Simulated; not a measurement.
# Formation energy of V_O(2) in ZrO₂

An O vacancy (V_O(2)) in ZrO₂ (Pca2₁), in a supercell of 96 atoms. The energies are PBEsol results of an electronic-structure code. The number in brackets tells inequivalent sites apart, in the order of the run's input. Zero on the horizontal axis is the valence edge.

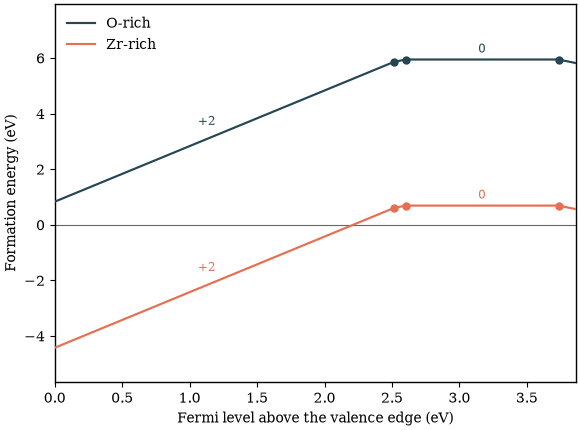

As the Fermi level rises through the gap, the lowest state goes +2 → +1 → 0 → −1. The transition levels are ε(+2/+1) = 2.51 eV, ε(+1/0) = 2.60 eV and ε(0/−1) = 3.73 eV, counted from the valence edge. ε(0/−1) lies so close to a band edge that a cell of 96 atoms can't tell it from a shallow level. Going from O-rich to Zr-rich conditions lowers all formation energies by 5.26 eV and leaves the transition levels where they are. Under Zr-rich conditions the energy falls below zero for some positions of the Fermi level, where the crystal would take up the defect by itself. Compounds other than the host aren't considered in these limits. Charge states from +2 to −1 were run. The corrections for finite cell size reach 0.14 eV. The gap of 3.86 eV is that of PBEsol, which is as a rule too small; with a hybrid functional levels can move by an eV or more too. Whether ZrO₂ takes this structure at room conditions isn't tested here.

Values given without a source come from calculations.

Measured cost of this study's runs, whether or not they are used above, all on 8 threads of Arm Neoverse V2, shared host:

| run | level | formula | atoms | charge | k-mesh | cutoff | runs | wall time |
| --- | --- | --- | --- | --- | --- | --- | --- | --- |
| relaxation of atoms | PBEsol, spin-polarised | Zr32O63 | 95 | -1 | 1×1×1 | 420 eV | 1 | 4.4 min |
| relaxation of atoms | PBEsol | Zr32O63 | 95 | 0 | 1×1×1 | 420 eV | 1 | 1.8 min |
| relaxation of atoms | PBEsol, spin-polarised | Zr32O63 | 95 | +1 | 1×1×1 | 420 eV | 1 | 3.2 min |
| relaxation of atoms | PBEsol | Zr32O63 | 95 | +2 | 1×1×1 | 420 eV | 1 | 100 s |
| relaxation of atoms | PBEsol | ZrO2 | 24 | 0 | 2×1×2 | 420 eV | 1 | 4.9 s |
| SCF and bands | PBEsol | ZrO2 | 12 | 0 | 5×6×6 | 420 eV | 2 | 34 s each |
| SCF and fields at the nuclei, from a saved state | PBEsol, spin-polarised | Zr32O63 | 95 | -1 | 2×2×2 | 420 eV | 1 | 3.8 min |
| SCF, from a saved state | PBEsol | Zr32O63 | 95 | 0 | 2×2×2 | 420 eV | 4 | 86 to 98 s each |
| SCF and fields at the nuclei, from a saved state | PBEsol, spin-polarised | Zr32O63 | 95 | +1 | 2×2×2 | 420 eV | 1 | 3.5 min |
| SCF, from a saved state | PBEsol | Zr32O63 | 95 | +2 | 2×2×2 | 420 eV | 1 | 88 s |
| SCF | PBEsol | ZrO2 | 24 | 0 | 4×2×4 | 420 eV | 1 | 6.8 s |
| place-levels (post-processing) | PBEsol | Zr32O63 | 95 | 0 | – | – | 1 | 0.48 s |

Each time is that of one step. Some steps read the files of earlier runs, which need not all be listed here.
